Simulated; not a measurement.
## K2PdF6: single-point calculation (part 1 of 3)

The run: single-point calculation of K2PdF6 (P-3m1, 9 atoms in the cell). Method and program: DFT PBE+U, scalar-relativistic, plane waves, PAW, Ueff = 4 eV on Pd atom 3 d, spin-polarised.

The structure derives from an entry of the Crystallography Open Database. It belongs to a series of runs on one base structure; here: random orbitals: random, high filling. Figures and captions count atoms from 1; the log counts them from 0 in places.

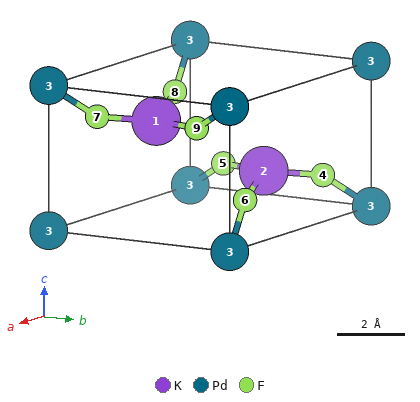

Figure 1. The structure as given in the input (ball-and-stick view of the cell of the calculation, seen at an oblique angle; atoms are numbered from 1 in the order of the input). An atom can appear more than once, as a periodic image.

### Input
```yaml
crystal:
  lattice:
    - [5.71700172, 0.0, 0.0]
    - [-2.85850086, 4.95106873, 0.0]
    - [0.0, 0.0, 4.66700043]
  atoms:
    - { symbol: K, position: [0.6666666667, 0.3333333333, 0.7] }
    - { symbol: K, position: [0.3333333333, 0.6666666667, 0.3] }
    - { symbol: Pd, position: [0.0, 0.0, 0.0], spin: 4.0 }
    - { symbol: F, position: [0.15, 0.85, 0.24] }
    - { symbol: F, position: [0.15, 0.3, 0.24] }
    - { symbol: F, position: [0.7, 0.85, 0.24] }
    - { symbol: F, position: [0.85, 0.15, 0.76] }
    - { symbol: F, position: [0.3, 0.15, 0.76] }
    - { symbol: F, position: [0.85, 0.7, 0.76] }
basis:
  ecutwfc: 420
  ecutrho_ratio: 4
kpoints:
  mp_grid: { grid: [4, 4, 4] }
hamiltonian:
  xc: pbe
  hubbard:
    sites:
      - { site: 2, l: d, u_eff: 4.0, starting_ns: [{ spin: up, occupation_matrix: s2up }, { spin: down, occupation_matrix: s2down }] }
    occupation_matrices:
      s2up:
        matrix:
          - [0.97, 0.0, 0.0, 0.0, 0.0]
          - [0.0, 0.97, 0.0, 0.0, 0.0]
          - [0.0, 0.0, 0.97, 0.0, 0.0]
          - [0.0, 0.0, 0.0, 0.97, 0.0]
          - [0.0, 0.0, 0.0, 0.0, 0.97]
      s2down:
        matrix:
          - [0.02605, 0.0227, -0.00151, -0.06433, -0.03254]
          - [0.0227, 0.10514, -0.00568, -0.24124, -0.12204]
          - [-0.00151, -0.00568, 0.02038, 0.01608, 0.00814]
          - [-0.06433, -0.24124, 0.01608, 0.7035, 0.34577]
          - [-0.03254, -0.12204, 0.00814, 0.34577, 0.19492]
    ns_hold: { iters: 12 }
scf:
  occupations: { method: gaussian, width: 0.05 }
  lower_state_search: "off"
  max_iter: 150
output:
  forces: true
  stress: true
  eigenvalues: true
  populations: true
  hubbard: { sites: [{ site: 2, l: d }] }
  write_density: true
  write_potential: true
  elf: true
  volumetric_format: npy
magnetization:
  spin_polarized: true
```

Hardware: 4 threads of Arm Neoverse V1, 24 GiB of memory available, shared host.

Command:
```bash
dft run input.yaml --threads 4 --pin off --max-ram 6144MiB --backend cpu --events-out ev --progress --plain --runs-dir out
```

### What the program printed
```
Warning: crystal.symmetry: narrowed to the stabiliser of the occupation matrices — unitary ops 12 → 2; lowered by the specified shell (site 2, l: d); largest admitted image defect 4.4e-16, smallest excluded 3.7e-1 — at a splitting's scale: the group the occupation matrices' own texture admits
K: projections on atomic orbitals take those of the free atom [Ne] 3s2 3p6 4s1, of charge +0.00 (hamiltonian.pseudopotentials.projection_atoms); the dataset's partial waves leave at most 2.3e-7 of an orbital's norm unspanned inside its sphere
Pd: projections on atomic orbitals take those of the free atom [Ar 3d10] 4s2 4p6 4d10, of charge +0.00 (hamiltonian.pseudopotentials.projection_atoms); the dataset's partial waves leave at most 1.0e-5 of an orbital's norm unspanned inside its sphere
F: projections on atomic orbitals take those of the free atom [He] 2s2 2p5, of charge +0.00 (hamiltonian.pseudopotentials.projection_atoms); the dataset's partial waves leave at most 1.6e-8 of an orbital's norm unspanned inside its sphere
Engine: dft, aarch64-unknown-linux-gnu
Pseudopotentials: kind: paw
Pseudopotential: K, paw, valence charge 9, recommended cutoff 420 eV (normal), K.paw
Pseudopotential: Pd, paw, valence charge 18, recommended cutoff 420 eV (normal), Pd.paw
Pseudopotential: F, paw, valence charge 7, recommended cutoff 420 eV (normal), F.paw
Functional definition: PBE
  parameter kappa = 0.804
  parameter beta = 0.06672455060314922
  exchange = pbe_x(kappa = kappa, mu = beta*pi^2/3)
  correlation = pbe_c(beta = beta)
Crystal: 9 atoms, lattice volume = 132.101 Å³
Basis set: ecut = 420 eV, 2631 PW (Γ), exchange–correlation on 80×80×64 points (8 copies of the dense FFT grid, shifted against one another)
Bands: 50, of which v1, the nominal top of the filled ones, is band 39 counted from 1 (38 counted from 0)
Symmetry: 2 space group operations
k-points: 36 of 64
Non-local potential: K, projectors of the file, l = 0: 3, l = 1: 2, l = 2: 2
Non-local potential: Pd, projectors of the file, l = 0: 2, l = 1: 2, l = 2: 2, l = 3: 1
Non-local potential: F, projectors of the file, l = 0: 2, l = 1: 2, l = 2: 1
PAW form: soft (Blöchl's): semilocal exchange-correlation on the pseudo side does not see the compensation charge
PAW one-centre angular grid: K, 110 points (default); XC on 64 Gauss nodes
PAW one-centre angular grid: Pd, 590 points (default); XC on 64 Gauss nodes
PAW one-centre angular grid: F, 110 points (default); XC on 64 Gauss nodes
Initial density: superposition of atomic densities (chi_scale 0.1, normalization cell, long waves kept (reshape's long-wave potential 0.03 eV rms))
Starting moments: Σ|m| = 4 μB on 1 of 9 sites
Initial wavefunctions: pseudopotential atomic-orbital guess
Functional: x = pbe(κ = 0.804, μ = 0.2195149727645171), c = pbe(β = 0.06672455060314922)
```

The run behind this (9 atoms in its input) needed 31 s of wall time on 4 threads of Arm Neoverse V1. The machine was shared, so the time is rough. The program was a development build.
